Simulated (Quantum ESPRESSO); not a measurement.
# Electron bands of RbNO₃

RbNO₃, trigonal, space group R3m (No. 160); a = 5.639 Å and c = 10.381 Å. The plot shows bands calculated in Quantum ESPRESSO with the LDA functional (a plane-wave cutoff of 544 eV and 6 × 6 × 6 k-points). Dots are the computed points. Zero is the top of the valence band.

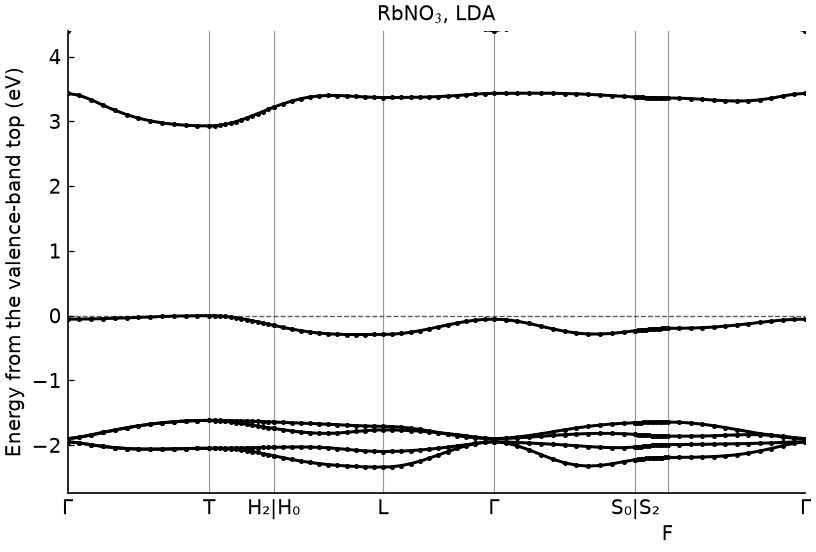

Both band edges lie at T on this path. The smallest gap on the path, 2.93 eV, is a vertical one to within 0.01 eV. The uppermost valence band stands alone and spans 0.3 eV. A gap of 1.3 eV parts them from the next set. Gaps from LDA tend to fall short of measured ones, often by a third or more. The run says nothing on whether this crystal structure is the stable one.

| point | highest filled (eV) | lowest empty (eV) | difference (eV) |
| --- | --- | --- | --- |
| Γ | −0.05 | 3.43 | 3.48 |
| T | 0.00 | 2.93 | 2.93 |
| H₂ | −0.15 | 3.22 | 3.37 |
| H₀ | −0.15 | 3.22 | 3.37 |
| L | −0.29 | 3.37 | 3.66 |
| S₀ | −0.23 | 3.37 | 3.61 |
| S₂ | −0.23 | 3.37 | 3.61 |
| F | −0.20 | 3.36 | 3.56 |

Wall times in the study that this comes from, which may hold more runs than are used here (Quantum ESPRESSO's pw.x, LDA, RbNO3, 5 atoms, cutoff 544.2 eV), all on 4 MPI ranks of Arm Neoverse V1, shared host:

| run | k-mesh | wall time |
| --- | --- | --- |
| SCF | 6×6×6 | 11 s |
| bands at fixed density | – | 22 s |

Each time is that of one step. Some steps read the files of earlier runs, which need not all be listed here.

[This study's Quantum ESPRESSO runs used version 7.5.]
